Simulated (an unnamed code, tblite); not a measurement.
**The cluster SiB2: spin states and exact exchange**

Is the singlet the ground state of the cluster SiB2? Other spin states are computed and compared level by level.

Method: as each input shows; program: unnamed code, Gaussian basis.

Plan: triplet, relaxed (GFN1-xTB, GFN2-xTB, PBE0-D4/def2-TZVP, PBE-D4/def2-TZVP, r2SCAN-D4/def2-TZVP, ωB97M-V/def2-TZVP, B3LYP-D4/def2-TZVP, r2SCAN0-D4/def2-TZVP, BHLYP-D4/def2-TZVP, CAM-B3LYP-D4/def2-TZVP, HF/6-31G, B3LYP-D4/6-31G, CCSD(T)/def2-TZVPP, MP2/def2-TZVP, RPA/def2-TZVP); quintet, relaxed (GFN1-xTB, GFN2-xTB, PBE0-D4/def2-TZVP, PBE-D4/def2-TZVP, r2SCAN-D4/def2-TZVP, ωB97M-V/def2-TZVP, B3LYP-D4/def2-TZVP, r2SCAN0-D4/def2-TZVP, BHLYP-D4/def2-TZVP, CAM-B3LYP-D4/def2-TZVP, HF/6-31G, B3LYP-D4/6-31G, CCSD(T)/def2-TZVPP, MP2/def2-TZVP, RPA/def2-TZVP); broken-symmetry singlet, at the geometry of the singlet (PBE0-D4/def2-TZVP, PBE-D4/def2-TZVP, r2SCAN-D4/def2-TZVP); the singlet's energies come from earlier runs.

1 further run of the same task is left out (set aside as unsound or not needed). Runs told in other sessions of the task aren't counted.

## 1. The relaxed structure

The geometry is that of the singlet, from an earlier relaxation (r2SCAN-D4/def2-TZVP). At that level it is the lowest of the isomers that a small search found.

3 atoms, charge 0, spin multiplicity 1.

Atoms are counted from 1 here; the program's logs count them from 0.

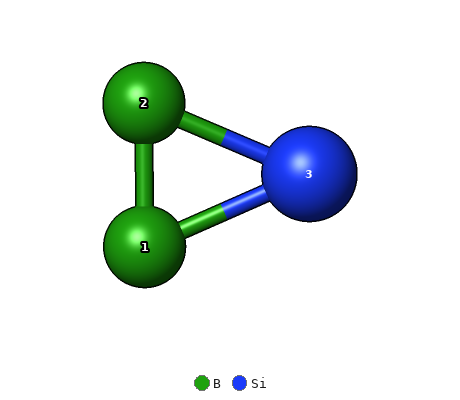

The geometry (boron green, silicon blue); atoms are numbered from 1 in the order of the file.

## 2. Relaxing the triplet

Input file in.yaml:

```yaml
crystal:
  periodic: [false, false, false]
  atoms:
    - {symbol: B, position_ang: [0.028393, 0.855917, 0.415395]}
    - {symbol: B, position_ang: [-0.645680, 0.085164, -0.694117]}
    - {symbol: Si, position_ang: [0.617287, -0.941081, 0.278721]}
basis:
  gaussian: {orbitals: def2-TZVP}
magnetization: {spin_polarized: true, initial_magnetization: 2}
hamiltonian: {xc: r2scan, dispersion: d4}
scf: {omitted_lower_state_checks: [starts]}
output: {orbitals: {seedname: orbitals}}
relax: {f_tol: 0.02, max_steps: 100}
```

Run with:

```bash
$ dft run in.yaml --threads 4 --pin off --events-out ev --progress --plain --max-ram 3916MiB
```

Log (excerpt; [...] marks lines left out):

```text
Functional definition: r2SCAN
  name "r2SCAN"
  cite "Furness, Kaplan, Ning, Perdew & Sun, J. Phys. Chem. Lett. 11, 8208 (2020) doi:10.1021/acs.jpclett.0c02405"
  cite "Furness, Kaplan, Ning, Perdew & Sun, J. Phys. Chem. Lett. 11, 9248 (2020) doi:10.1021/acs.jpclett.0c03077"
  parent r2scan
[...]
590 factors; their error is unknown
[...]
mean field -9222.61616416 eV, -338.9248927190 hartree, gradient 1.6e-5 eV, S^2 2.130230; 0 other end points of the search recorded, 0 dependent functions left out
[...]
reference -9222.61617795 eV, -338.9248932260 hartree; 13, 11 occupied and 86, 88 virtual orbitals, 590 factors
[...]
590 factors; their error is unknown
mean field -9222.66080042 eV, -338.9265330715 hartree, gradient 1.9e-5 eV, S^2 2.128321; 0 other end points of the search recorded, 0 dependent functions left out
[...]
reference -9222.66081427 eV, -338.9265335805 hartree; 13, 11 occupied and 86, 88 virtual orbitals, 590 factors
Total energy: -9222.67605449 eV, -338.9270936483 hartree
Atom 0 at     0.042546     0.868449     0.437057 Å, force    -0.000133    -0.000135    -0.000212 eV/Å
Atom 1 at    -0.657097     0.068459    -0.714543 Å, force     0.000120     0.000155     0.000206 eV/Å
Atom 2 at     0.614550    -0.936909     0.277485 Å, force     0.000013    -0.000020     0.000006 eV/Å
Dipole moment:     0.079412    -0.121068     0.035857 e Å
Checks for a lower state left out: starts
```

Wall time 14 s (4 threads of Arm Neoverse N1, shared host).

Along the way:

| step | energy from step 1 (eV) | largest force component (eV/Å) |
| --- | --- | --- |
| 1 | 0.0000 | 1.2031 |
| 2 | -0.0383 | 0.4339 |
| 3 | -0.0445 | 0.0631 |
| 4 | -0.0446 | 0.0295 |
| 5 | -0.0446 | 0.0002 |

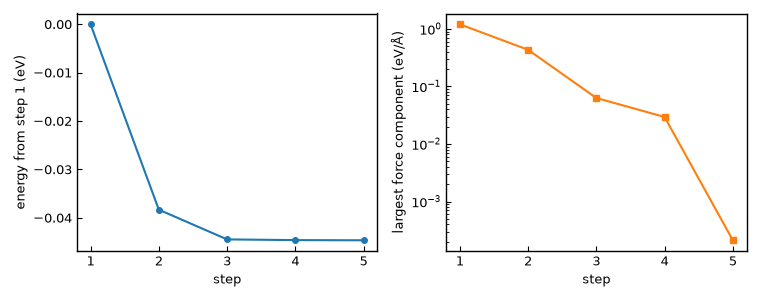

Energy and force, step by step.

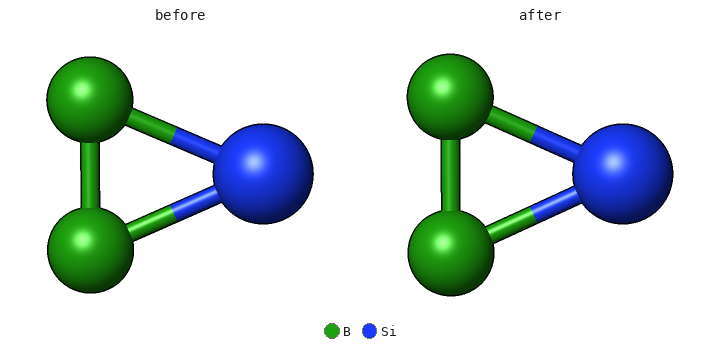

Before and after, at one scale.

Close pairs (by a distance rule), those that changed most:

```
  bond  before (Å)  after (Å)  change (Å)
 B1–B2       1.510      1.567      +0.057
B1–Si3       1.896      1.901      +0.005
B2–Si3       1.896      1.901      +0.005
```

## 3. Triplet, GFN1-xTB

Tight binding, by tblite at 300 K electronic temperature and without a spin-polarisation term:

```python
tblite.interface.Calculator('GFN1-xTB', numbers, positions, charge=0, uhf=2).singlepoint()
```

Energy -120.0986 eV.

## 4. Triplet, GFN2-xTB

Tight binding, by tblite at 300 K electronic temperature and without a spin-polarisation term:

```python
tblite.interface.Calculator('GFN2-xTB', numbers, positions, charge=0, uhf=2).singlepoint()
```

Energy -105.3704 eV.

## 5. Triplet, PBE0-D4/def2-TZVP

start.molden holds the orbitals of an earlier run on this state, given as this run's starting guess.

Input file in.yaml:

```yaml
crystal:
  periodic: [false, false, false]
  atoms:
    - {symbol: B, position_ang: [0.042546, 0.868449, 0.437057]}
    - {symbol: B, position_ang: [-0.657097, 0.068459, -0.714543]}
    - {symbol: Si, position_ang: [0.614550, -0.936909, 0.277485]}
basis:
  gaussian: {orbitals: def2-TZVP, initial_orbitals: start.molden}
magnetization: {spin_polarized: true, initial_magnetization: 2}
hamiltonian: {xc: pbe0, dispersion: d4}
output: {orbitals: {seedname: orbitals}}
```

Same command.

Log (excerpt; [...] marks lines left out):

```text
Functional definition: PBE0
  name "PBE0"
  cite "Adamo & Barone, J. Chem. Phys. 110, 6158 (1999) doi:10.1063/1.478522"
  cite "Perdew, Burke & Ernzerhof, Phys. Rev. Lett. 77, 3865 (1996) doi:10.1103/PhysRevLett.77.3865"
  parent pbe
[...]
606 factors; their error is unknown
[...]
mean field -9218.85299372 eV, -338.7865987563 hartree, gradient 2.6e-5 eV, S^2 2.098381; 3 other end points of the search recorded, 0 dependent functions left out
reference -9218.85301763 eV, -338.7865996349 hartree; 13, 11 occupied and 86, 88 virtual orbitals, 606 factors
Total energy: -9218.91897065 eV, -338.7890233637 hartree
```

Wall time 2.1 s (4 threads of Arm Neoverse N1, shared host).

Report: HOMO -6.45 eV, LUMO -4.36 eV (over both spins); ⟨S²⟩ 2.098 (pure: 2.00).

## 6. Triplet, PBE-D4/def2-TZVP

in.yaml, as its differences from that of step 5:

```diff
@@ -9,3 +9,4 @@
 magnetization: {spin_polarized: true, initial_magnetization: 2}
-hamiltonian: {xc: pbe0, dispersion: d4}
+hamiltonian: {xc: pbe, dispersion: d4}
+scf: {omitted_lower_state_checks: [starts]}
 output: {orbitals: {seedname: orbitals}}
```

Same command.

Log (excerpt; [...] marks lines left out):

```text
Functional definition: PBE
  name "PBE"
  cite "Perdew, Burke & Ernzerhof, Phys. Rev. Lett. 77, 3865 (1996) doi:10.1103/PhysRevLett.77.3865"
  parent pbe
[...]
590 factors; their error is unknown
[...]
mean field -9218.13095679 eV, -338.7600643883 hartree, gradient 2.9e-5 eV, S^2 2.050455; 0 other end points of the search recorded, 0 dependent functions left out
reference -9218.13098865 eV, -338.7600655592 hartree; 13, 11 occupied and 86, 88 virtual orbitals, 590 factors
Total energy: -9218.21068490 eV, -338.7629943426 hartree
Checks for a lower state left out: starts
```

Wall time 1 s (4 threads of Arm Neoverse N1, shared host).

HOMO -5.25 eV, LUMO -5.28 eV (over both spins; with the spin held, an empty level of the minority spin lies below the top filled one); ⟨S²⟩ 2.050 (pure: 2.00).

## 7. Triplet, r2SCAN-D4/def2-TZVP

in.yaml, as its differences from that of step 6:

```diff
@@ -9,3 +9,3 @@
 magnetization: {spin_polarized: true, initial_magnetization: 2}
-hamiltonian: {xc: pbe, dispersion: d4}
+hamiltonian: {xc: r2scan, dispersion: d4}
 scf: {omitted_lower_state_checks: [starts]}
```

The command is unchanged.

Log (excerpt; [...] marks lines left out):

```text
Functional definition: r2SCAN
  name "r2SCAN"
  cite "Furness, Kaplan, Ning, Perdew & Sun, J. Phys. Chem. Lett. 11, 8208 (2020) doi:10.1021/acs.jpclett.0c02405"
  cite "Furness, Kaplan, Ning, Perdew & Sun, J. Phys. Chem. Lett. 11, 9248 (2020) doi:10.1021/acs.jpclett.0c03077"
  parent r2scan
[...]
590 factors; their error is unknown
[...]
mean field -9222.66080042 eV, -338.9265330715 hartree, gradient 1.9e-5 eV, S^2 2.128320; 0 other end points of the search recorded, 0 dependent functions left out
reference -9222.66081427 eV, -338.9265335805 hartree; 13, 11 occupied and 86, 88 virtual orbitals, 590 factors
Total energy: -9222.67605449 eV, -338.9270936483 hartree
Checks for a lower state left out: starts
```

Run time: 2.6 s. Hardware: 4 threads of Arm Neoverse N1, shared host.

From the report: HOMO -5.64 eV, LUMO -4.93 eV (over both spins); ⟨S²⟩ 2.128 (pure: 2.00).

## 8. Triplet, ωB97M-V/def2-TZVP

in.yaml, as its differences from that of step 7:

```diff
@@ -9,3 +9,3 @@
 magnetization: {spin_polarized: true, initial_magnetization: 2}
-hamiltonian: {xc: r2scan, dispersion: d4}
+hamiltonian: {xc: {name: wB97M-V}}
 scf: {omitted_lower_state_checks: [starts]}
```

Launched as before.

Log (excerpt; [...] marks lines left out):

```text
Functional definition: wB97M-V
  name "wB97M-V"
  cite "Mardirossian & Head-Gordon, J. Chem. Phys. 144, 214110 (2016) doi:10.1063/1.4952647"
  cite "Becke, J. Chem. Phys. 107, 8554 (1997) doi:10.1063/1.475007"
  cite "Vydrov & Van Voorhis, J. Chem. Phys. 133, 244103 (2010) doi:10.1063/1.3521275"
  # Of w^i u^j: cxij and so on, Table III.
[...]
  gx(w, u) = 1 - cx + cx01*u + cx10*w
[...]
590 factors; their error is unknown
144 factors; integrals over basis functions are off by at most 5.5e-5 eV
[...]
mean field -9222.85017444 eV, -338.9334924382 hartree, gradient 1.6e-6 eV, S^2 2.055972; 0 other end points of the search recorded, 0 dependent functions left out
reference -9222.85020916 eV, -338.9334937141 hartree; 13, 11 occupied and 86, 88 virtual orbitals, 590 factors
Total energy: -9222.85020916 eV, -338.9334937141 hartree
Checks for a lower state left out: starts
```

Wall time 8.5 s (4 threads of Arm Neoverse N1, shared host).

HOMO -8.22 eV, LUMO -2.64 eV (over both spins); ⟨S²⟩ 2.056 (pure: 2.00).

## 9. Triplet, B3LYP-D4/def2-TZVP

in.yaml, as its differences from that of step 8:

```diff
@@ -9,3 +9,3 @@
 magnetization: {spin_polarized: true, initial_magnetization: 2}
-hamiltonian: {xc: {name: wB97M-V}}
+hamiltonian: {xc: {name: B3LYP}, dispersion: d4}
 scf: {omitted_lower_state_checks: [starts]}
```

Launched as before.

Log (excerpt; [...] marks lines left out):

```text
Functional definition: B3LYP
  name "B3LYP"
  cite "Stephens, Devlin, Chabalowski & Frisch, J. Phys. Chem. 98, 11623 (1994) doi:10.1021/j100096a001"
  cite "Becke, Phys. Rev. A 38, 3098 (1988) doi:10.1103/PhysRevA.38.3098"
  cite "Lee, Yang & Parr, Phys. Rev. B 37, 785 (1988) doi:10.1103/PhysRevB.37.785"
  cite "Vosko, Wilk & Nusair, Can. J. Phys. 58, 1200 (1980) doi:10.1139/p80-159"
[...]
599 factors; their error is unknown
[...]
mean field -9224.66394478 eV, -339.0001472689 hartree, gradient 2.4e-5 eV, S^2 2.061809; 0 other end points of the search recorded, 0 dependent functions left out
reference -9224.66413223 eV, -339.0001541576 hartree; 13, 11 occupied and 86, 88 virtual orbitals, 599 factors
Total energy: -9224.79776845 eV, -339.0050651979 hartree
Checks for a lower state left out: starts
```

Run time: 1.4 s. Hardware: 4 threads of Arm Neoverse N1, shared host.

HOMO -6.16 eV, LUMO -4.68 eV (over both spins); ⟨S²⟩ 2.062 (pure: 2.00).

## 10. Triplet, r2SCAN0-D4/def2-TZVP

in.yaml, as its differences from that of step 9:

```diff
@@ -9,3 +9,3 @@
 magnetization: {spin_polarized: true, initial_magnetization: 2}
-hamiltonian: {xc: {name: B3LYP}, dispersion: d4}
+hamiltonian: {xc: {name: r2SCAN0}, dispersion: d4}
 scf: {omitted_lower_state_checks: [starts]}
```

Same command.

Log (excerpt; [...] marks lines left out):

```text
Functional definition: r2SCAN0
  name "r2SCAN0"
  cite "Bursch, Neugebauer, Ehlert & Grimme, J. Chem. Phys. 156, 134105 (2022) doi:10.1063/5.0086040"
  cite "Furness, Kaplan, Ning, Perdew & Sun, J. Phys. Chem. Lett. 11, 8208 (2020) doi:10.1021/acs.jpclett.0c02405"
  cite "Furness, Kaplan, Ning, Perdew & Sun, J. Phys. Chem. Lett. 11, 9248 (2020) doi:10.1021/acs.jpclett.0c03077"
  parent r2scan
[...]
606 factors; their error is unknown
[...]
mean field -9222.32209366 eV, -338.9140858275 hartree, gradient 3.5e-5 eV, S^2 2.169470; 0 other end points of the search recorded, 0 dependent functions left out
reference -9222.32210446 eV, -338.9140862243 hartree; 13, 11 occupied and 86, 88 virtual orbitals, 606 factors
Total energy: -9222.34134931 eV, -338.9147934598 hartree
Checks for a lower state left out: starts
```

Run time: 2.9 s. Hardware: 4 threads of Arm Neoverse N1, shared host.

HOMO -6.76 eV, LUMO -4.10 eV (over both spins); ⟨S²⟩ 2.169 (pure: 2.00). Doubts: spin contamination.

## 11. Triplet, BHLYP-D4/def2-TZVP

in.yaml, as its differences from that of step 10:

```diff
@@ -9,3 +9,3 @@
 magnetization: {spin_polarized: true, initial_magnetization: 2}
-hamiltonian: {xc: {name: r2SCAN0}, dispersion: d4}
+hamiltonian: {xc: {name: BHLYP}, dispersion: d4}
 scf: {omitted_lower_state_checks: [starts]}
```

The command is unchanged.

Log (excerpt; [...] marks lines left out):

```text
Functional definition: BHLYP
  name "BHLYP"
  cite "Becke, J. Chem. Phys. 98, 1372 (1993) doi:10.1063/1.464304"
  cite "Becke, Phys. Rev. A 38, 3098 (1988) doi:10.1103/PhysRevA.38.3098"
  cite "Lee, Yang & Parr, Phys. Rev. B 37, 785 (1988) doi:10.1103/PhysRevB.37.785"
[...]
696 factors; their error is unknown
[...]
mean field -9223.12914773 eV, -338.9437445175 hartree, gradient 1.8e-5 eV, S^2 2.117280; 0 other end points of the search recorded, 0 dependent functions left out
reference -9223.12927382 eV, -338.9437491513 hartree; 13, 11 occupied and 86, 88 virtual orbitals, 696 factors
Total energy: -9223.24832104 eV, -338.9481240561 hartree
Checks for a lower state left out: starts
```

It took 2.5 s on 4 threads of Arm Neoverse N1, shared host.

From the report: HOMO -7.49 eV, LUMO -3.46 eV (over both spins); ⟨S²⟩ 2.117 (pure: 2.00).

## 12. Triplet, CAM-B3LYP-D4/def2-TZVP

in.yaml, as its differences from that of step 11:

```diff
@@ -9,3 +9,3 @@
 magnetization: {spin_polarized: true, initial_magnetization: 2}
-hamiltonian: {xc: {name: BHLYP}, dispersion: d4}
+hamiltonian: {xc: {name: CAM-B3LYP}, dispersion: d4}
 scf: {omitted_lower_state_checks: [starts]}
```

Launched as before.

Log (excerpt; [...] marks lines left out):

```text
Functional definition: CAM-B3LYP
  name "CAM-B3LYP"
  cite "Yanai, Tew & Handy, Chem. Phys. Lett. 393, 51 (2004) doi:10.1016/j.cplett.2004.06.011"
  cite "Iikura, Tsuneda, Yanai & Hirao, J. Chem. Phys. 115, 3540 (2001) doi:10.1063/1.1383587"
  cite "Becke, Phys. Rev. A 38, 3098 (1988) doi:10.1103/PhysRevA.38.3098"
  cite "Lee, Yang & Parr, Phys. Rev. B 37, 785 (1988) doi:10.1103/PhysRevB.37.785"
[...]
599 factors; their error is unknown
165 factors; integrals over basis functions are off by at most 2.4e-5 eV
[...]
mean field -9222.82785230 eV, -338.9326721148 hartree, gradient 2.5e-5 eV, S^2 2.097086; 0 other end points of the search recorded, 0 dependent functions left out
reference -9222.82794309 eV, -338.9326754511 hartree; 13, 11 occupied and 86, 88 virtual orbitals, 599 factors
Total energy: -9222.89600008 eV, -338.9351764997 hartree
Checks for a lower state left out: starts
```

Wall time 2.7 s (4 threads of Arm Neoverse N1, shared host).

From the report: HOMO -7.71 eV, LUMO -3.37 eV (over both spins); ⟨S²⟩ 2.097 (pure: 2.00).

## 13. Triplet, HF/6-31G

in.yaml, as its differences from that of step 12:

```diff
@@ -7,5 +7,5 @@
 basis:
-  gaussian: {orbitals: def2-TZVP, initial_orbitals: start.molden}
+  gaussian: {orbitals: 6-31G}
 magnetization: {spin_polarized: true, initial_magnetization: 2}
-hamiltonian: {xc: {name: CAM-B3LYP}, dispersion: d4}
+hamiltonian: {xc: hf}
 scf: {omitted_lower_state_checks: [starts]}
```

The command is unchanged.

Log (excerpt; [...] marks lines left out):

```text
Functional definition: HF
  name "HF"
  cite "Fock, Z. Phys. 61, 126 (1930) doi:10.1007/BF01340294"
  parent pbe
[...]
392 factors; integrals over basis functions are off by at most 1.5e-4 eV
[...]
mean field -9197.68589642 eV, -338.0087222781 hartree, gradient 9.8e-6 eV, S^2 2.478809; 0 other end points of the search recorded, 0 dependent functions left out
reference -9197.68589642 eV, -338.0087222781 hartree; 13, 11 occupied and 18, 20 virtual orbitals, 392 factors
Total energy: -9197.68589642 eV, -338.0087222781 hartree
Checks for a lower state left out: starts
```

Wall time 0.2 s (4 threads of Arm Neoverse N1, shared host).

Report: HOMO -8.68 eV, LUMO -0.58 eV (over both spins); ⟨S²⟩ 2.479 (pure: 2.00). Doubts: spin contamination.

## 14. Triplet, B3LYP-D4/6-31G

in.yaml, as its differences from that of step 13:

```diff
@@ -9,3 +9,3 @@
 magnetization: {spin_polarized: true, initial_magnetization: 2}
-hamiltonian: {xc: hf}
+hamiltonian: {xc: {name: B3LYP}, dispersion: d4}
 scf: {omitted_lower_state_checks: [starts]}
```

The command is unchanged.

Log (excerpt; [...] marks lines left out):

```text
Functional definition: B3LYP
  name "B3LYP"
  cite "Stephens, Devlin, Chabalowski & Frisch, J. Phys. Chem. 98, 11623 (1994) doi:10.1021/j100096a001"
  cite "Becke, Phys. Rev. A 38, 3098 (1988) doi:10.1103/PhysRevA.38.3098"
  cite "Lee, Yang & Parr, Phys. Rev. B 37, 785 (1988) doi:10.1103/PhysRevB.37.785"
  cite "Vosko, Wilk & Nusair, Can. J. Phys. 58, 1200 (1980) doi:10.1139/p80-159"
[...]
392 factors; integrals over basis functions are off by at most 1.5e-4 eV
[...]
mean field -9222.60592167 eV, -338.9245163144 hartree, gradient 1.9e-5 eV, S^2 2.061939; 0 other end points of the search recorded, 0 dependent functions left out
reference -9222.60611545 eV, -338.9245234359 hartree; 13, 11 occupied and 18, 20 virtual orbitals, 392 factors
Total energy: -9222.73975167 eV, -338.9294344762 hartree
Checks for a lower state left out: starts
```

Wall time 0.55 s (4 threads of Arm Neoverse N1, shared host).

Report: HOMO -6.01 eV, LUMO -4.53 eV (over both spins); ⟨S²⟩ 2.062 (pure: 2.00).

## 15. Triplet, CCSD(T)/def2-TZVPP

Input file in.yaml:

```yaml
crystal:
  periodic: [false, false, false]
  atoms:
    - {symbol: B, position_ang: [0.042546, 0.868449, 0.437057]}
    - {symbol: B, position_ang: [-0.657097, 0.068459, -0.714543]}
    - {symbol: Si, position_ang: [0.614550, -0.936909, 0.277485]}
basis:
  gaussian: {orbitals: def2-TZVPP, initial_orbitals: start.molden}
magnetization: {spin_polarized: true, initial_magnetization: 2}
correlation: {method: ccsd_t}
scf: {omitted_lower_state_checks: [starts, cluster_reference]}
output: {orbitals: {seedname: orbitals}}
```

Launched as before.

Log (excerpt; [...] marks lines left out):

```text
Functional definition: HF
  name "HF"
  cite "Fock, Z. Phys. 61, 126 (1930) doi:10.1007/BF01340294"
  parent pbe
[...]
639 factors; integrals over basis functions are off by at most 9.8e-4 eV
[...]
mean field -9200.09947870 eV, -338.0974197909 hartree, gradient 2.8e-6 eV, S^2 2.470085; 0 other end points of the search recorded, 0 dependent functions left out
[...]
reference -9200.09947870 eV, -338.0974197909 hartree; 6, 4 occupied and 91, 93 virtual orbitals, 639 factors
second order -6.45626777 eV of doubles, -0.00000000 eV of singles
cycle   1  -6.74336015 eV  change   -2.9e-1 eV  update   1.1e-1
[...]
cycle  15  -7.36647171 eV  change    1.3e-6 eV  update   2.5e-6
perturbative correction -0.62591887 eV, -0.0230020943 hartree
Total energy: -9208.09186929 eV, -338.3911347274 hartree
Checks for a lower state left out: starts, cluster_reference
```

It took 3.4 s on 4 threads of Arm Neoverse N1, shared host.

From the report: Hartree-Fock HOMO -8.93 eV, LUMO -0.58 eV (over both spins); ⟨S²⟩ 2.470 (pure: 2.00); T1 0.065. Doubts: large T1 diagnostic, spin contamination.

## 16. Triplet, MP2/def2-TZVP

Input file in.yaml:

```yaml
crystal:
  periodic: [false, false, false]
  atoms:
    - {symbol: B, position_ang: [0.042546, 0.868449, 0.437057]}
    - {symbol: B, position_ang: [-0.657097, 0.068459, -0.714543]}
    - {symbol: Si, position_ang: [0.614550, -0.936909, 0.277485]}
basis:
  gaussian: {orbitals: def2-TZVP, initial_orbitals: start.molden}
magnetization: {spin_polarized: true, initial_magnetization: 2}
correlation: {method: mp2}
scf: {omitted_lower_state_checks: [starts]}
output: {orbitals: {seedname: orbitals}}
```

The command is unchanged.

Log (excerpt; [...] marks lines left out):

```text
Functional definition: HF
  name "HF"
  cite "Fock, Z. Phys. 61, 126 (1930) doi:10.1007/BF01340294"
  parent pbe
[...]
608 factors; integrals over basis functions are off by at most 1.0e-3 eV
[...]
mean field -9200.09711019 eV, -338.0973327499 hartree, gradient 5.9e-6 eV, S^2 2.469352; 0 other end points of the search recorded, 0 dependent functions left out
7 core orbitals not correlated: weight in the atoms' cores, before any rotation towards them, 1.000 or more for the frozen orbitals, at most 0.000 for the correlated occupied ones
reference -9200.09711019 eV, -338.0973327499 hartree; 6, 4 occupied and 86, 88 virtual orbitals, 608 factors
second order -6.42058416 eV of doubles, -0.00000000 eV of singles
Total energy: -9206.51769436 eV, -338.3332848658 hartree
Checks for a lower state left out: starts
```

Run time: 0.65 s. Hardware: 4 threads of Arm Neoverse N1, shared host.

Hartree-Fock HOMO -8.93 eV, LUMO -0.59 eV (over both spins); ⟨S²⟩ 2.469 (pure: 2.00). Doubts: spin contamination.

## 17. Triplet, RPA/def2-TZVP

in.yaml, as its differences from that of step 16:

```diff
@@ -9,4 +9,4 @@
 magnetization: {spin_polarized: true, initial_magnetization: 2}
-correlation: {method: mp2}
+hamiltonian: {xc: pbe}
+correlation: {method: rpa}
 scf: {omitted_lower_state_checks: [starts]}
-output: {orbitals: {seedname: orbitals}}
```

The command is unchanged.

Log (excerpt; [...] marks lines left out):

```text
Functional definition: PBE
  name "PBE"
  cite "Perdew, Burke & Ernzerhof, Phys. Rev. Lett. 77, 3865 (1996) doi:10.1103/PhysRevLett.77.3865"
  parent pbe
[...]
608 factors; integrals over basis functions are off by at most 1.0e-3 eV
[...]
mean field -9218.13093890 eV, -338.7600637311 hartree, gradient 8.6e-6 eV, S^2 2.050455; 0 other end points of the search recorded, 0 dependent functions left out
7 core orbitals not correlated: weight in the atoms' cores, before any rotation towards them, 1.000 or more for the frozen orbitals, at most 0.000 for the correlated occupied ones
reference -9199.10389331 eV, -338.0608327024 hartree; 6, 4 occupied and 86, 88 virtual orbitals, 608 factors
Total energy: -9211.98145320 eV, -338.5340742999 hartree
Checks for a lower state left out: starts
```

Wall time 1.4 s (4 threads of Arm Neoverse N1, shared host).

Report: ⟨S²⟩ 2.050 (pure: 2.00).

(Part 1 of 3 ends here.)
